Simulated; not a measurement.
Read the following structure.

```xyz
4
Lattice="3.2354 0.0000 0.0000 -1.6177 2.8019 0.0000 0.0000 0.0000 5.2109" Properties=species:S:1:pos:R:3 pbc="T T T"
Zn    0.0000    1.8679    2.6037
Zn    1.6177    0.9340    5.2091
O     1.6177    0.9340    1.9768
O     0.0000    1.8679    4.5822
```

Characterise the structure given above.

Answer. The formula is ZnO. The symmetry is that of P6_3mc (No. 186), on a primitive hexagonal lattice. Among the common structure types it is wurtzite. Content of the cell: 2 Zn, 2 O (Z = 2). Around each Zn lie four O in a tetrahedral arrangement at 1.97 to 1.98 Å. The neighbours of O are four Zn in a tetrahedral arrangement at 1.97 to 1.98 Å. The bonds build a three-dimensional framework.

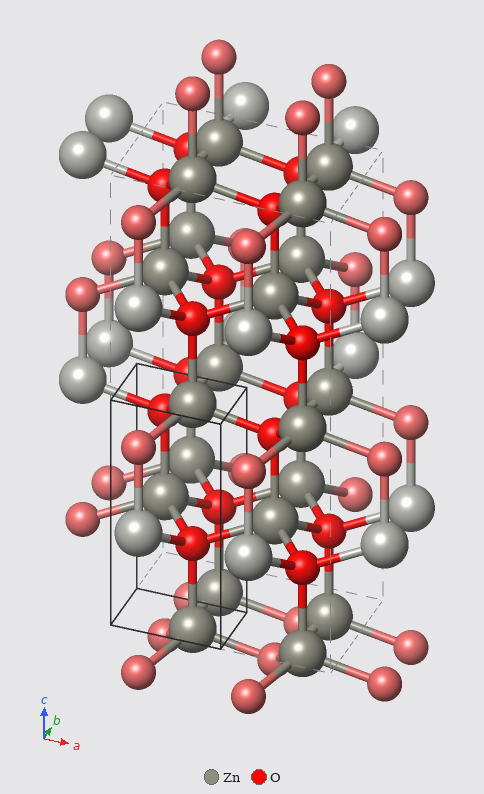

This ball-and-stick model is shown slightly off an axis. The structure is repeated 2×2×2 times; solid lines mark one conventional unit cell. Outside the box, the atoms bonded to those within are drawn, in fainter colours.

Source of the structure: a measured structure from the Crystallography Open Database. Earlier steps of the study may have refined or changed the cell and positions. It was run through an electronic-structure code as a DFT input.
